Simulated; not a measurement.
# HfSeS (model structure): convergence and level of theory in optics, part 2 of 2

Aim: to see which settings the spectrum of HfSeS (model structure) depends on, and what each costs. The structure is a model built here, which may or may not match a known phase.

DFT, PBE, plane-wave PAW, default files, scalar-relativistic, independent-particle optical response without local fields.

So far. Step 4 (Functional PBEsol): The static polarisability goes from 5.69 to 6.00 Å, the least direct gap goes from 1.63 to 1.56 eV, the onset goes from 1.63 to 1.56 eV and the strongest peak goes from 2.13 to 2.07 eV, at about the same cost. Step 7 (Uniaxial strain, x -4.0 %): The static polarisability goes from 5.69 to 6.64 Å, the least direct gap goes from 1.63 to 1.27 eV, the onset goes from 1.63 to 1.27 eV and the strongest peak, at 2.13 eV before, now lies at 6.71 eV, at 2.2 times the base run's time.

## 8. Settings drawn wide

A setting or two is moved away from the usual value to see whether the spectrum cares.

Contents of input.yaml:

```yaml
crystal:
  lattice:
    - [3.7112297836, 2.9e-09, 0.0]
    - [-5.5668446779, 3.2140192676, 0.0]
    - [0.0, 0.0, 29.7945759563]
  atoms:
    - { symbol: Hf, position: [0.0, 0.0, 0.3148443098] }
    - { symbol: Se, position: [0.0, 0.6666666667, 0.3694720829] }
    - { symbol: S, position: [0.0, 0.3333333333, 0.2681703867] }
  periodic: [true, true, false]
kpoints:
  mp_grid: { grid: [21, 21, 1] }
scf:
  occupations: { method: fixed }
hamiltonian:
  xc: pbe
  pseudopotentials: { kind: nc }
output:
  optics:
    e_range: [0, 20]
    de: 0.05
    sigma: 0.1
    nscf_kmesh: { grid: [27, 27, 1] }
    bands: { spectra_wanted_up_to: 20 }
```

The run is started by

```
$ dft run input.yaml --threads 4 --pin off --max-ram 8192MiB --backend cpu --events-out ev --progress --plain --runs-dir out
```

Numbers of over 12 decimals in the logs are rounded to 6 here.

Output:

```text
Engine: dft, x86_64-unknown-linux-gnu
Pseudopotentials: kind: nc
Pseudopotential: Hf, nc, valence charge 12, recommended cutoff 789.130201 eV (normal), Hf.nc.paw (PseudoDojo's, or run here from an input of PseudoDojo's: the run reads no file of this project's for it)
Pseudopotential: Se, nc, valence charge 16, recommended cutoff 1170.089609 eV (normal), Se.nc.paw
Pseudopotential: S, nc, valence charge 6, recommended cutoff 770 eV (normal), S.nc.paw (PseudoDojo's, or run here from an input of PseudoDojo's: the run reads no file of this project's for it)
Functional definition: PBE
  parameter kappa = 0.804
  parameter beta = 0.066725
  exchange = pbe_x(kappa = kappa, mu = beta*pi^2/3)
  correlation = pbe_c(beta = beta)
Crystal: 3 atoms, lattice volume = 355.389 Å³
Basis set: ecut = 1170.089609 eV, 32369 PW (Γ)
Bands: 21, of which v1, the nominal top of the filled ones, is band 17 counted from 1 (16 counted from 0)
Symmetry: 6 space group operations
Space group: P3m1 (ITA 156), of the structure as read, at distance tolerance 7.1e-5 Å
k-points: 48 of 441 (time reversal used)
Non-local potential: Hf, projectors of the file, l = 0: 2, l = 1: 2, l = 2: 2, l = 3: 2
Non-local potential: Se, projectors of the file, l = 0: 2, l = 1: 2, l = 2: 2
Non-local potential: S, projectors of the file, l = 0: 2, l = 1: 2, l = 2: 2
Initial density: superposition of atomic densities (neutral atoms: chi_scale 0, normalization atom)
Initial wavefunctions: pseudopotential atomic-orbital guess
Functional: x = pbe(κ = 0.804, μ = 0.219515), c = pbe(β = 0.066725)
SCF iter   1: F=—  HF=-5138.630977 eV  |F-HF|=—  |Δ(HF+E_count)|=         —  Δρ=2.11e-2  dr2=2.59e0  ethr=3.10e-3  ⟨swp⟩=8.1  Hψ=6248  notcnv=0  defer=80
preconditioner: auto → none  [insulator: Δε(μ)=1.654 eV  Ē_g=8.888 eV  n_scr=16 (ndim 8)  ℏωp=7.9 eV  f_vac=0.765  ε∞_Penn≈1.8]
SCF iter   2: F=—  HF=-5138.081937 eV  |F-HF|=—  |Δ(HF+E_count)|=   5.49e-1  Δρ=1.10e-2  dr2=1.08e0  ethr=3.10e-3  ⟨swp⟩=5.5  Hψ=2914  notcnv=0  defer=91
SCF iter   3: F=—  HF=-5137.982008 eV  |F-HF|=—  |Δ(HF+E_count)|=   9.99e-2  Δρ=6.55e-3  dr2=6.31e-1  ethr=3.10e-3  ⟨swp⟩=4.1  Hψ=2028  notcnv=0  defer=90
SCF iter   4: F=—  HF=-5137.924748 eV  |F-HF|=—  |Δ(HF+E_count)|=   5.73e-2  Δρ=4.19e-3  dr2=2.03e-1  ethr=1.86e-3  ⟨swp⟩=4.0  Hψ=1893  notcnv=0  defer=91
SCF iter   5: F=—  HF=-5137.896195 eV  |F-HF|=—  |Δ(HF+E_count)|=   2.86e-2  Δρ=2.49e-3  dr2=1.72e-2  ethr=5.98e-4  ⟨swp⟩=4.0  Hψ=1681  notcnv=0  defer=96
SCF iter   6: F=—  HF=-5137.896812 eV  |F-HF|=—  |Δ(HF+E_count)|=   6.17e-4  Δρ=6.94e-4  dr2=1.17e-3  ethr=5.06e-5  ⟨swp⟩=4.9  Hψ=2297  notcnv=0  defer=96
SCF iter   7: F=—  HF=-5137.897060 eV  |F-HF|=—  |Δ(HF+E_count)|=   2.47e-4  Δρ=3.02e-4  dr2=2.19e-4  ethr=3.45e-6  ⟨swp⟩=3.0  Hψ=2030  notcnv=0  defer=96
SCF iter   8: F=—  HF=-5137.897088 eV  |F-HF|=—  |Δ(HF+E_count)|=   2.81e-5  Δρ=1.61e-4  dr2=8.69e-5  ethr=6.45e-7  ⟨swp⟩=3.2  Hψ=2236  notcnv=0  defer=96
SCF iter   9: F=—  HF=-5137.897141 eV  |F-HF|=—  |Δ(HF+E_count)|=   5.29e-5  Δρ=7.67e-5  dr2=1.91e-5  ethr=2.56e-7  ⟨swp⟩=3.0  Hψ=2278  notcnv=0  defer=95
SCF iter  10: F=—  HF=-5137.897135 eV  |F-HF|=—  |Δ(HF+E_count)|=   5.44e-6  Δρ=8.56e-6  dr2=4.94e-7  ethr=5.61e-8  ⟨swp⟩=2.9  Hψ=2221  notcnv=0  defer=95
SCF iter  11: F=-5137.897135 eV  HF=-5137.897135 eV  |F-HF|=7.58e-9  |Δ(HF+E_count)|=   1.11e-7  Δρ=1.46e-6  dr2=9.74e-9  ethr=2.94e-10  ⟨swp⟩=16.3  Hψ=7594  notcnv=0
SCF 1 converged in 11 iterations: F = -5137.897135 eV  dr2 = 9.74e-9
NSCF: frozen V_eff on 75 k-points
```

The job ended after 7.7 min (4 threads of AMD EPYC 7R13 (Zen 3), shared host; peak memory 6.8 GiB).

The run was cut off at the time limit after its SCF cycle had converged; no result of it is taken.

## 9. The ladder

Missteps, static runs and runs along another axis are left out of this table.

Times are for 4 threads of AMD EPYC 7R13 (Zen 3), shared host. The series side by side:

```csv
no.,run,strongest absorbance peak (eV),static polarisability along x (Å),"onset (0.5 % absorbance, or the direct gap if higher) (eV)",time,memory (GiB)
1,spectrum,2.132,5.692,1.626,2.8 min,3.0
2,functional PBEsol,2.074,6.002,1.561,2.8 min,3.0
3,"uniaxial strain, x -4.0 %",6.713,6.640,1.274,6.2 min,5.8
```

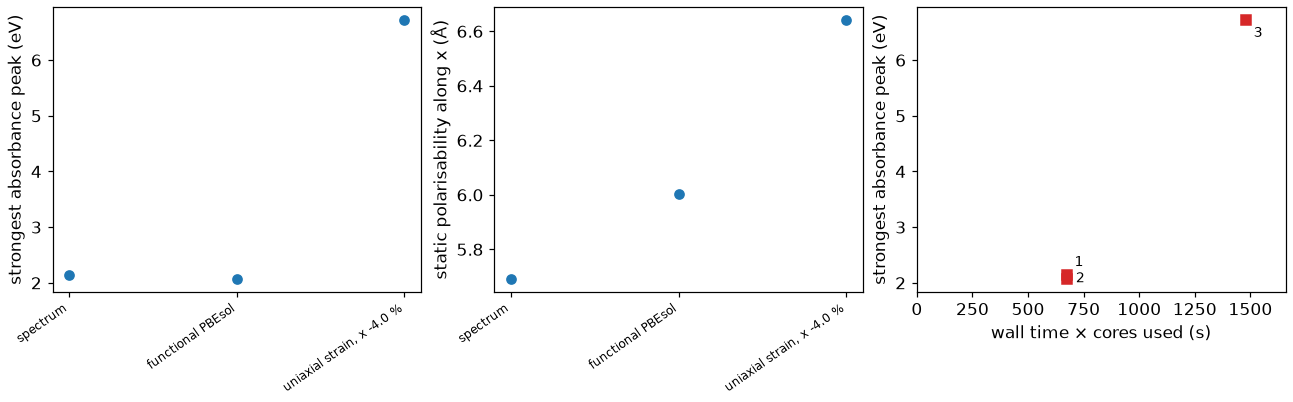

The series as plots; the last panel sets the first result against cost, with the runs numbered as in the table.

## 10. Results

| Quantity | Value |
| --- | --- |
| static polarisability along x | 5.69 Å |
| onset (0.5 % absorbance, or the direct gap if higher) | 1.63 eV |
| strongest absorbance peak | 2.13 eV |
| peak absorbance | 21.5 % |

In words: The static polarisability, missteps apart, moves most in “uniaxial strain, x -4.0 %” (+17 %) and “functional PBEsol” (+5 %). Lines 0.1 eV wide carry a tail of absorption under the direct gap, past the threshold already at 1.55 eV. Excitons and phonon-assisted transitions are missing, and so are local fields; PBE gaps are as a rule too small, which pulls the onset down and the polarisability up. In the base run ε includes the program's bounded estimate of what the bands above those summed add. Spin-orbit coupling is left out although heavy atoms are present. In the base run the cell is 29.8 Å high, and the in-plane polarisability is (ε − 1) times that height over 4π; a run in another cell uses its own height. Besides steps told in other documents, this task had 2 steps that ran out of time; those not told in a step above aren't shown.

[Logs are printed without paths, hosts, clocks, repeated set-up lines and the standing remarks that a program may print on its own settings, such as how far it seeks lower states.]

[Hosts, paths, dates, database ids (printed as entryN), source tags and the programs' standing remarks are cut or masked in the printed files.]
